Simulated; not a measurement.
**BaTiO3: geometry relaxation (part 1 of 2)**

System: BaTiO3 (P1, 10 atoms in the cell).
Method: DFT r2SCAN, scalar-relativistic, plane waves, PAW, no spin polarisation.

The structure derives from an entry of the Crystallography Open Database. It belongs to a series of runs on one base structure; here: a zone-boundary wave of random shape, sigma 0.05 A; relaxed back. Figures and captions count atoms from 1; the log counts them from 0 in places.

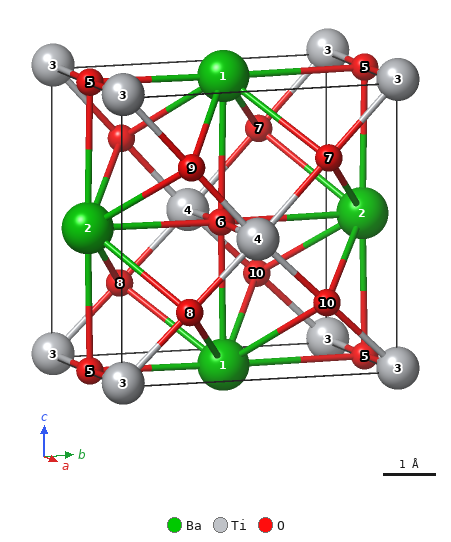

The input geometry (ball-and-stick view of the cell of the calculation, seen slightly off an axis; atoms are numbered from 1 in the order of the input). An atom can appear more than once, as a periodic image.

The input
```yaml
crystal:
  lattice:
    - [-3.9940382571, 0.0, 0.0]
    - [0.0, 3.9940382571, 3.9940382571]
    - [0.0, 3.9940382571, -3.9940382571]
  atoms:
    - { symbol: Ba, position: [0.4963475588, 0.4978295976, 0.000224436] }
    - { symbol: Ba, position: [0.5036524412, 0.0021704024, 0.499775564] }
    - { symbol: Ti, position: [-0.0109176512, 0.0075533176, 1.0120224371] }
    - { symbol: Ti, position: [0.0109176512, 0.4924466824, 0.4879775629] }
    - { symbol: O, position: [0.4798118313, 0.0164405285, 0.0022753319] }
    - { symbol: O, position: [0.5201881687, 0.4835594715, 0.4977246681] }
    - { symbol: O, position: [0.9967878868, 0.7540812081, 0.7541505303] }
    - { symbol: O, position: [1.0032121132, 0.2459187919, 0.2458494697] }
    - { symbol: O, position: [0.986724632, 0.2569098679, 0.7449334593] }
    - { symbol: O, position: [1.013275368, 0.7430901321, 0.2550665407] }
basis:
  ecutwfc: 500
kpoints:
  mp_grid: { grid: [6, 4, 4] }
hamiltonian:
  xc: r2scan
scf:
  occupations: { method: gaussian, width: 0.05 }
output:
  forces: true
  stress: true
  eigenvalues: true
relax:
  adjacent_minimum: "off"
  f_tol: 0.01
  max_steps: 80
  cell: { stress_tol: 0.1 }
```

Machine: 2 threads of Arm Neoverse V2, 24 GiB of memory available, shared host.

Launch command:
```bash
dft run input.yaml --threads 2 --pin off --max-ram 5120MiB --backend cpu --events-out ev --progress --plain --runs-dir out
```

Output
```
Engine: dft, aarch64-unknown-linux-gnu
Pseudopotentials: kind: paw
Pseudopotential: Ba, paw, valence charge 10, recommended cutoff 500 eV (meta_gga), Ba.paw
Pseudopotential: Ti, paw, valence charge 12, recommended cutoff 500 eV (meta_gga), Ti.paw
Pseudopotential: O, paw, valence charge 6, recommended cutoff 500 eV (meta_gga), O.paw
Functional definition: r2SCAN
  parameter k0 = 0.174
  parameter k1 = 0.065
  parameter a1 = 4.9479
  exchange = r2scan_x(k0 = k0, k1 = k1, a1 = a1)
  correlation = r2scan_c
Crystal: 10 atoms, lattice volume = 127.429 Å³
Basis set: ecut = 500 eV, 3275 PW (Γ), exchange–correlation on 120×180×180 points (64 copies of the dense FFT grid, shifted against one another)
Bands: 50, of which v1, the nominal top of the filled ones, is band 40 counted from 1 (39 counted from 0)
Symmetry: 1 space group operations
Space group: P1 (ITA 1), of the structure as read, at distance tolerance 5.0e-5 Å
k-points: 52 of 96 (time reversal used)
Non-local potential: Ba, projectors of the file, l = 0: 3, l = 1: 2, l = 2: 2, l = 3: 2
Non-local potential: Ti, projectors of the file, l = 0: 3, l = 1: 2, l = 2: 3, l = 3: 1
Non-local potential: O, projectors of the file, l = 0: 2, l = 1: 2, l = 2: 1
PAW form: soft (Blöchl's): semilocal exchange-correlation on the pseudo side does not see the compensation charge
PAW frozen core: Ba, regenerated for the run's functional (the file was generated under x = pbe(κ = 0.804, μ = 0.2195149727645171), c = pbe(β = 0.06672455060314922))
PAW frozen core: Ti, regenerated for the run's functional (the file was generated under x = pbe(κ = 0.804, μ = 0.2195149727645171), c = pbe(β = 0.06672455060314922))
PAW frozen core: O, regenerated for the run's functional (the file was generated under x = pbe(κ = 0.804, μ = 0.2195149727645171), c = pbe(β = 0.06672455060314922))
PAW one-centre angular grid: Ba, 302 points (default); XC on 160 Gauss nodes
PAW one-centre angular grid: Ti, 590 points (default); XC on 160 Gauss nodes
PAW one-centre angular grid: O, 302 points (default); XC on 160 Gauss nodes
Initial density: superposition of atomic densities (neutral atoms: chi_scale 0, normalization atom), corrected by the library's trained network
Initial wavefunctions: pseudopotential atomic-orbital guess
Functional: x = r2scan, c = r2scan; τ floored in thin density (d = 2e-4 eV/Å³)
SCF iter   1: F=—  HF=-20367.063162 eV  |F-HF|=—  |Δ(HF+E_count)|=         —  Δρ=2.22e-2  dr2=7.87e-1  dr2_τ=4.94e-1  ethr=1.77e-3  ⟨swp⟩=7.1  Hψ=11267  notcnv=0  defer=3
preconditioner: auto → Resta (q_TF=auto, 2.525 Å⁻¹)  ε∞=5.1  [insulator: Δε(μ)=2.482 eV  Ē_g=12.922 eV  σ=0.050 eV  W_gap=1.00  n_scr=38 (ndim 8)  ℏωp=26.3 eV  f_vac=0.000  D(μ)=0.00/eV (n_scr^D=0)  ε∞_Penn≈5.1]
SCF iter   2: F=—  HF=-20367.270504 eV  |F-HF|=—  |Δ(HF+E_count)|=   2.07e-1  Δρ=1.13e-2  dr2=9.83e-2  dr2_τ=4.22e-2  ethr=9.84e-4  ⟨swp⟩=3.9  Hψ=5680  notcnv=0  defer=118
SCF iter   3: F=—  HF=-20367.257577 eV  |F-HF|=—  |Δ(HF+E_count)|=   1.29e-2  Δρ=3.68e-3  dr2=1.16e-2  dr2_τ=8.65e-4  ethr=1.23e-4  ⟨swp⟩=2.0  Hψ=3821  notcnv=0  defer=118
SCF iter   4: F=—  HF=-20367.256176 eV  |F-HF|=—  |Δ(HF+E_count)|=   1.40e-3  Δρ=1.61e-3  dr2=2.43e-3  dr2_τ=3.67e-4  ethr=1.45e-5  ⟨swp⟩=2.0  Hψ=4319  notcnv=0  defer=118
SCF iter   5: F=—  HF=-20367.255833 eV  |F-HF|=—  |Δ(HF+E_count)|=   3.43e-4  Δρ=4.43e-4  dr2=2.07e-4  dr2_τ=2.30e-5  ethr=3.03e-6  ⟨swp⟩=2.0  Hψ=3777  notcnv=0  defer=118
SCF iter   6: F=—  HF=-20367.255817 eV  |F-HF|=—  |Δ(HF+E_count)|=   1.54e-5  Δρ=1.39e-4  dr2=1.96e-5  dr2_τ=3.63e-6  ethr=2.59e-7  ⟨swp⟩=2.0  Hψ=4017  notcnv=0  defer=118
SCF iter   7: F=—  HF=-20367.255820 eV  |F-HF|=—  |Δ(HF+E_count)|=   2.99e-6  Δρ=5.81e-5  dr2=4.35e-6  dr2_τ=3.36e-7  ethr=2.45e-8  ⟨swp⟩=2.1  Hψ=3695  notcnv=0  defer=118
SCF iter   8: F=—  HF=-20367.255820 eV  |F-HF|=—  |Δ(HF+E_count)|=   5.01e-9  Δρ=2.25e-5  dr2=6.31e-7  dr2_τ=7.85e-8  ethr=5.44e-9  ⟨swp⟩=2.0  Hψ=3938  notcnv=0  defer=118
SCF iter   9: F=—  HF=-20367.255821 eV  |F-HF|=—  |Δ(HF+E_count)|=   3.22e-8  Δρ=1.08e-5  dr2=1.59e-7  dr2_τ=1.10e-8  ethr=1.25e-10  ⟨swp⟩=11.0  Hψ=12261  notcnv=0
SCF iter  10: F=-20367.255820 eV  HF=-20367.255820 eV  |F-HF|=7.90e-9  |Δ(HF+E_count)|=   1.81e-8  Δρ=2.84e-6  dr2=1.03e-8  dr2_τ=7.06e-10  ethr=1.25e-10  ⟨swp⟩=4.0  Hψ=7917  notcnv=0
SCF 1 converged in 10 iterations: F = -20367.255820 eV  dr2 = 1.03e-8
  greatest PAW one-centre occupation: 0.999 electrons in one spin orbital (limit 2), on the Ti atom at site 3 (counted from 0), in its partial waves of l = 0
relax step   1: F+E_penalty+E_count = -20367.25582049 eV  Δ(F+E_penalty+E_count) = +0.000e0 eV  max|allowed force component| = 2.085e0 eV/Å  Δτ_max = 0.0000 Å  P = +1.055 GPa  Ω = 127.429 Å³  (10 SCF iters, dr2 threshold 1.00e-7 eV, accepted)
Crystal: 10 atoms, lattice volume = 127.691 Å³
Basis set: ecut = 500 eV, 3273 PW (Γ), exchange–correlation on 120×180×180 points (64 copies of the dense FFT grid, shifted against one another)
Initial density: handed on by an earlier stage of this run
Initial wavefunctions: those handed on with the density
iter 1 solved again at ethr=1.30e-3 eV; its pass at ethr=3.10e-3 eV (dr2=1.04e0 eV) is discarded
SCF iter   1: F=—  HF=-20366.991979 eV  |F-HF|=—  |Δ(HF+E_count)|=         —  Δρ=2.07e-2  dr2=1.07e0  dr2_τ=2.46e0  ethr=1.30e-3  ⟨swp⟩=1.1  Hψ=12218  notcnv=0
preconditioner: auto → Resta (q_TF=auto, 2.524 Å⁻¹)  ε∞=5.4  [insulator: Δε(μ)=1.854 eV  Ē_g=12.513 eV  σ=0.050 eV  W_gap=1.00  n_scr=38 (ndim 8)  ℏωp=26.3 eV  f_vac=0.001  D(μ)=0.00/eV (n_scr^D=0)  ε∞_Penn≈5.4]
SCF iter   2: F=—  HF=-20367.328609 eV  |F-HF|=—  |Δ(HF+E_count)|=   3.37e-1  Δρ=9.83e-3  dr2=1.70e-1  dr2_τ=2.07e-2  ethr=1.30e-3  ⟨swp⟩=2.6  Hψ=4407  notcnv=0
SCF iter   3: F=—  HF=-20367.298493 eV  |F-HF|=—  |Δ(HF+E_count)|=   3.01e-2  Δρ=4.76e-3  dr2=6.08e-2  dr2_τ=4.92e-3  ethr=2.13e-4  ⟨swp⟩=2.0  Hψ=4702  notcnv=0  defer=134
SCF iter   4: F=—  HF=-20367.288835 eV  |F-HF|=—  |Δ(HF+E_count)|=   9.66e-3  Δρ=1.81e-3  dr2=5.14e-3  dr2_τ=5.91e-4  ethr=7.60e-5  ⟨swp⟩=2.0  Hψ=4100  notcnv=0  defer=134
SCF iter   5: F=—  HF=-20367.288409 eV  |F-HF|=—  |Δ(HF+E_count)|=   4.26e-4  Δρ=8.90e-4  dr2=9.35e-4  dr2_τ=8.58e-5  ethr=6.42e-6  ⟨swp⟩=2.0  Hψ=3532  notcnv=0  defer=134
SCF iter   6: F=—  HF=-20367.288447 eV  |F-HF|=—  |Δ(HF+E_count)|=   3.75e-5  Δρ=3.59e-4  dr2=1.17e-4  dr2_τ=2.12e-5  ethr=1.17e-6  ⟨swp⟩=2.0  Hψ=3724  notcnv=0  defer=134
SCF iter   7: F=—  HF=-20367.288454 eV  |F-HF|=—  |Δ(HF+E_count)|=   7.12e-6  Δρ=1.23e-4  dr2=1.18e-5  dr2_τ=1.81e-6  ethr=1.47e-7  ⟨swp⟩=2.0  Hψ=3926  notcnv=0  defer=134
SCF iter   8: F=—  HF=-20367.288459 eV  |F-HF|=—  |Δ(HF+E_count)|=   4.68e-6  Δρ=4.16e-5  dr2=2.29e-6  dr2_τ=2.49e-7  ethr=1.47e-8  ⟨swp⟩=2.0  Hψ=4021  notcnv=0  defer=134
SCF iter   9: F=-20367.288458 eV  HF=-20367.288459 eV  |F-HF|=3.27e-7  |Δ(HF+E_count)|=   5.74e-9  Δρ=1.87e-5  dr2=5.05e-7  dr2_τ=5.12e-8  ethr=1.25e-9  ⟨swp⟩=11.4  Hψ=12073  notcnv=0
SCF 2 converged in 9 iterations: F = -20367.288458 eV  dr2 = 5.05e-7
[... from here on the iterations of each SCF are left out, up to the last one ...]
relax step   2: F+E_penalty+E_count = -20367.28845832 eV  Δ(F+E_penalty+E_count) = -3.264e-2 eV  max|allowed force component| = 1.598e0 eV/Å  Δτ_max = 0.1959 Å  P = +0.768 GPa  Ω = 127.691 Å³  energy of the carried Pulay correction = -1.058e-4 eV  (9 SCF iters, dr2 threshold 1.00e-6 eV, accepted)
Crystal: 10 atoms, lattice volume = 127.801 Å³
Basis set: ecut = 500 eV, 3251 PW (Γ), exchange–correlation on 120×180×180 points (64 copies of the dense FFT grid, shifted against one another)
preconditioner: auto → Resta (q_TF=auto, 2.523 Å⁻¹)  ε∞=5.4  [insulator: Δε(μ)=2.033 eV  Ē_g=12.548 eV  σ=0.050 eV  W_gap=1.00  n_scr=38 (ndim 8)  ℏωp=26.3 eV  f_vac=0.000  D(μ)=0.00/eV (n_scr^D=0)  ε∞_Penn≈5.4]
SCF 3 converged in 9 iterations: F = -20367.613075 eV  dr2 = 2.26e-7
relax step   3: F+E_penalty+E_count = -20367.61307454 eV  Δ(F+E_penalty+E_count) = -3.246e-1 eV  max|allowed force component| = 2.207e-1 eV/Å  Δτ_max = 0.2000 Å  P = +0.464 GPa  Ω = 127.801 Å³  energy of the carried Pulay correction = -1.498e-4 eV  (9 SCF iters, dr2 threshold 1.00e-6 eV, accepted)
Crystal: 10 atoms, lattice volume = 129.528 Å³
Basis set: ecut = 500 eV, 3305 PW (Γ), exchange–correlation on 120×180×180 points (64 copies of the dense FFT grid, shifted against one another)
preconditioner: auto → Resta (q_TF=auto, 2.518 Å⁻¹)  ε∞=5.3  [insulator: Δε(μ)=2.327 eV  Ē_g=12.519 eV  σ=0.050 eV  W_gap=1.00  n_scr=38 (ndim 8)  ℏωp=26.1 eV  f_vac=0.000  D(μ)=0.00/eV (n_scr^D=0)  ε∞_Penn≈5.3]
SCF 4 converged in 6 iterations: F = -20367.631093 eV  dr2 = 9.42e-7
relax step   4: F+E_penalty+E_count = -20367.63109297 eV  Δ(F+E_penalty+E_count) = -1.802e-2 eV  max|allowed force component| = 2.404e-1 eV/Å  Δτ_max = 0.0303 Å  P = -1.118 GPa  Ω = 129.528 Å³  energy of the carried Pulay correction = -8.394e-4 eV  (6 SCF iters, dr2 threshold 1.00e-6 eV, accepted)
Crystal: 10 atoms, lattice volume = 134.370 Å³
Basis set: ecut = 500 eV, 3423 PW (Γ), exchange–correlation on 120×180×180 points (64 copies of the dense FFT grid, shifted against one another)
preconditioner: auto → Resta (q_TF=auto, 2.502 Å⁻¹)  ε∞=5.1  [insulator: Δε(μ)=3.095 eV  Ē_g=12.690 eV  σ=0.050 eV  W_gap=1.00  n_scr=38 (ndim 8)  ℏωp=25.6 eV  f_vac=0.000  D(μ)=0.00/eV (n_scr^D=0)  ε∞_Penn≈5.1]
SCF 5 converged in 8 iterations: F = -20367.484577 eV  dr2 = 5.83e-7
relax step   5: F+E_penalty+E_count = -20367.48457723 eV  Δ(F+E_penalty+E_count) = +1.465e-1 eV  max|allowed force component| = 9.467e-1 eV/Å  Δτ_max = 0.1367 Å  P = +0.983 GPa  Ω = 134.370 Å³  energy of the carried Pulay correction = -2.724e-3 eV  (8 SCF iters, dr2 threshold 1.00e-6 eV, rejected (line search))
Crystal: 10 atoms, lattice volume = 130.143 Å³
Basis set: ecut = 500 eV, 3301 PW (Γ), exchange–correlation on 120×180×180 points (64 copies of the dense FFT grid, shifted against one another)
preconditioner: auto → Resta (q_TF=auto, 2.516 Å⁻¹)  ε∞=5.0  [insulator: Δε(μ)=3.057 eV  Ē_g=13.052 eV  σ=0.050 eV  W_gap=1.00  n_scr=38 (ndim 8)  ℏωp=26.0 eV  f_vac=0.000  D(μ)=0.00/eV (n_scr^D=0)  ε∞_Penn≈5.0]
SCF 6 converged in 12 iterations: F = -20367.660142 eV  dr2 = 5.42e-11
relax step   6: F+E_penalty+E_count = -20367.66014153 eV  Δ(F+E_penalty+E_count) = -2.905e-2 eV  max|allowed force component| = 1.096e-1 eV/Å  Δτ_max = 0.0684 Å  P = +0.453 GPa  Ω = 130.143 Å³  energy of the carried Pulay correction = -1.083e-3 eV  (12 SCF iters, accepted)
Crystal: 10 atoms, lattice volume = 130.289 Å³
Basis set: ecut = 500 eV, 3343 PW (Γ), exchange–correlation on 120×180×180 points (64 copies of the dense FFT grid, shifted against one another)
preconditioner: auto → Resta (q_TF=auto, 2.515 Å⁻¹)  ε∞=5.2  [insulator: Δε(μ)=2.674 eV  Ē_g=12.766 eV  σ=0.050 eV  W_gap=1.00  n_scr=38 (ndim 8)  ℏωp=26.0 eV  f_vac=0.000  D(μ)=0.00/eV (n_scr^D=0)  ε∞_Penn≈5.2]
SCF 7 converged in 7 iterations: F = -20367.669008 eV  dr2 = 8.76e-7
relax step   7: F+E_penalty+E_count = -20367.66900776 eV  Δ(F+E_penalty+E_count) = -8.866e-3 eV  max|allowed force component| = 1.943e-2 eV/Å  Δτ_max = 0.0785 Å  P = -0.115 GPa  Ω = 130.289 Å³  energy of the carried Pulay correction = -1.141e-3 eV  (7 SCF iters, dr2 threshold 8.96e-7 eV, accepted)
Crystal: 10 atoms, lattice volume = 130.226 Å³
Basis set: ecut = 500 eV, 3337 PW (Γ), exchange–correlation on 120×180×180 points (64 copies of the dense FFT grid, shifted against one another)
preconditioner: auto → Resta (q_TF=auto, 2.515 Å⁻¹)  ε∞=5.2  [insulator: Δε(μ)=2.657 eV  Ē_g=12.748 eV  σ=0.050 eV  W_gap=1.00  n_scr=38 (ndim 8)  ℏωp=26.0 eV  f_vac=0.000  D(μ)=0.00/eV (n_scr^D=0)  ε∞_Penn≈5.2]
SCF 8 converged in 7 iterations: F = -20367.669250 eV  dr2 = 1.89e-8
relax step   8: F+E_penalty+E_count = -20367.66925020 eV  Δ(F+E_penalty+E_count) = -2.424e-4 eV  max|allowed force component| = 2.367e-3 eV/Å  Δτ_max = 0.0113 Å  P = -0.001 GPa  Ω = 130.226 Å³  energy of the carried Pulay correction = -1.115e-3 eV  (7 SCF iters, dr2 threshold 7.94e-8 eV, accepted)
Crystal: 10 atoms, lattice volume = 130.213 Å³
Basis set: ecut = 500 eV, 3329 PW (Γ), exchange–correlation on 120×180×180 points (64 copies of the dense FFT grid, shifted against one another)
preconditioner: auto → Resta (q_TF=auto, 2.516 Å⁻¹)  ε∞=5.2  [insulator: Δε(μ)=2.658 eV  Ē_g=12.749 eV  σ=0.050 eV  W_gap=1.00  n_scr=38 (ndim 8)  ℏωp=26.0 eV  f_vac=0.000  D(μ)=0.00/eV (n_scr^D=0)  ε∞_Penn≈5.2]
SCF 9 converged in 8 iterations: F = -20367.669253 eV  dr2 = 1.13e-10
relax step   9: F+E_penalty+E_count = -20367.66925321 eV  Δ(F+E_penalty+E_count) = -3.017e-6 eV  max|allowed force component| = 5.150e-3 eV/Å  Δτ_max = 0.0024 Å  P = +0.017 GPa  Ω = 130.213 Å³  energy of the carried Pulay correction = -1.111e-3 eV  (8 SCF iters, accepted)
Crystal: 10 atoms, lattice volume = 130.235 Å³
Basis set: ecut = 500 eV, 3335 PW (Γ), exchange–correlation on 120×180×180 points (64 copies of the dense FFT grid, shifted against one another)
preconditioner: auto → Resta (q_TF=auto, 2.515 Å⁻¹)  ε∞=5.2  [insulator: Δε(μ)=2.658 eV  Ē_g=12.748 eV  σ=0.050 eV  W_gap=1.00  n_scr=38 (ndim 8)  ℏωp=26.0 eV  f_vac=0.000  D(μ)=0.00/eV (n_scr^D=0)  ε∞_Penn≈5.2]
SCF 10 converged in 7 iterations: F = -20367.669251 eV  dr2 = 1.24e-10
relax step  10: F+E_penalty+E_count = -20367.66925053 eV  Δ(F+E_penalty+E_count) = +2.684e-6 eV  max|allowed force component| = 2.936e-3 eV/Å  Δτ_max = 0.0008 Å  P = -0.011 GPa  Ω = 130.235 Å³  energy of the carried Pulay correction = -1.119e-3 eV  (7 SCF iters, accepted)
Initial wavefunctions: pseudopotential atomic-orbital guess (no wavefunctions were taken with the density)
iter 1 solved again at ethr=1.10e-7 eV; its pass at ethr=3.10e-3 eV (dr2=8.76e-5 eV) is discarded
SCF iter   1: F=—  HF=-20367.670388 eV  |F-HF|=—  |Δ(HF+E_count)|=         —  Δρ=1.46e-4  dr2=9.95e-7  dr2_τ=3.86e-6  ethr=1.10e-7  ⟨swp⟩=3.0  Hψ=17775  notcnv=0
SCF iter   2: F=—  HF=-20367.670467 eV  |F-HF|=—  |Δ(HF+E_count)|=   7.92e-5  Δρ=7.43e-5  dr2=2.68e-7  dr2_τ=2.96e-6  ethr=1.24e-9  ⟨swp⟩=2.0  Hψ=4589  notcnv=0
SCF iter   3: F=—  HF=-20367.670487 eV  |F-HF|=—  |Δ(HF+E_count)|=   2.02e-5  Δρ=5.77e-6  dr2=2.61e-8  dr2_τ=7.83e-9  ethr=3.35e-10  ⟨swp⟩=2.0  Hψ=4544  notcnv=0
SCF iter   4: F=—  HF=-20367.670487 eV  |F-HF|=—  |Δ(HF+E_count)|=   1.33e-8  Δρ=1.63e-6  dr2=2.84e-9  dr2_τ=5.25e-10  ethr=3.26e-11  ⟨swp⟩=2.0  Hψ=4128  notcnv=0
SCF iter   5: F=-20367.670487 eV  HF=-20367.670487 eV  |F-HF|=8.33e-10  |Δ(HF+E_count)|=  1.06e-10  Δρ=7.30e-7  dr2=1.70e-10  dr2_τ=1.46e-10  ethr=1.00e-12  ⟨swp⟩=3.4  Hψ=10366  notcnv=0
SCF 11 converged in 5 iterations: F = -20367.670487 eV  dr2 = 1.70e-10
relax step  11: F+E_penalty+E_count = -20367.67048740 eV  Δ(F+E_penalty+E_count) = -1.237e-3 eV  max|allowed force component| = 3.458e-3 eV/Å  Δτ_max = 0.0000 Å  P = -0.012 GPa  Ω = 130.235 Å³  stress off target by 1.60e-2 GPa  SCF on the basis re-selected at this cell (its energy is not comparable with the rows above)  (5 SCF iters)
```

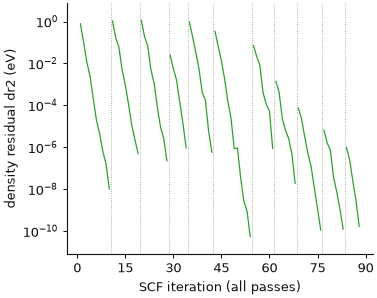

Convergence of the self-consistent field: density residual dr2 against the SCF iteration. The dotted lines part the SCF passes of the relaxation: geometry steps, rejected trials and re-solves on a re-selected basis. The 11 passes take 5 to 12 iterations each, 88 in all.

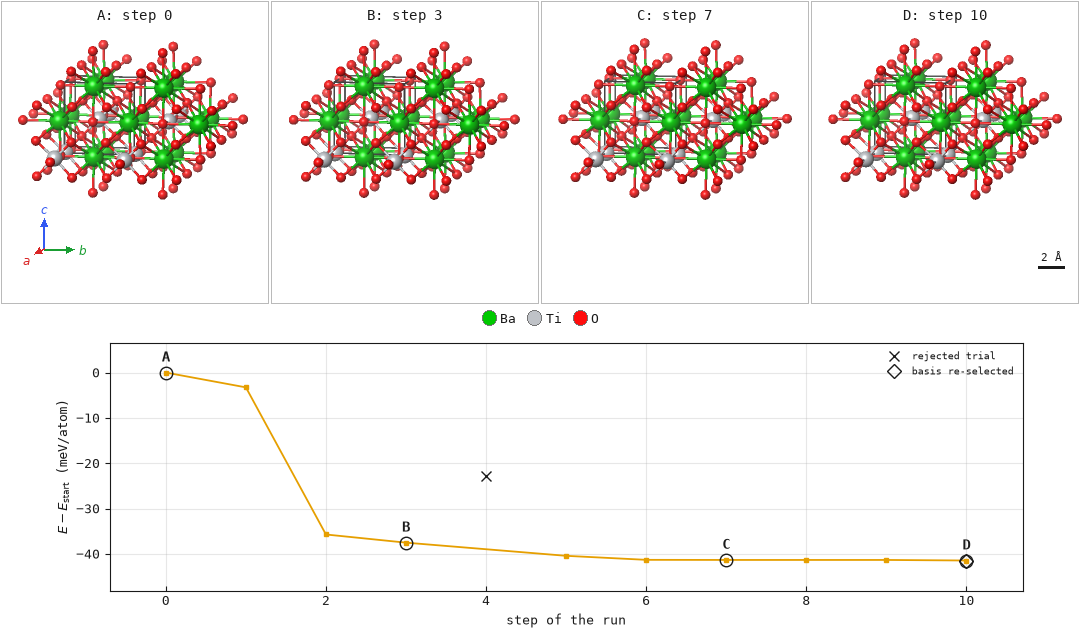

Frames of the relaxation (ball-and-stick view of the cell of the calculation, repeated 2 × 2 × 1, with bonded neighbours outside it, seen slightly off an axis) above the curves, on which the letters mark them (the first geometry is step 0 here and step 1 in the log).

The r2SCAN cell relaxation behind this (10 atoms in its input) took 8.4 min of wall time on 2 threads of Arm Neoverse V2. The machine was shared with other jobs. The program was a development build.
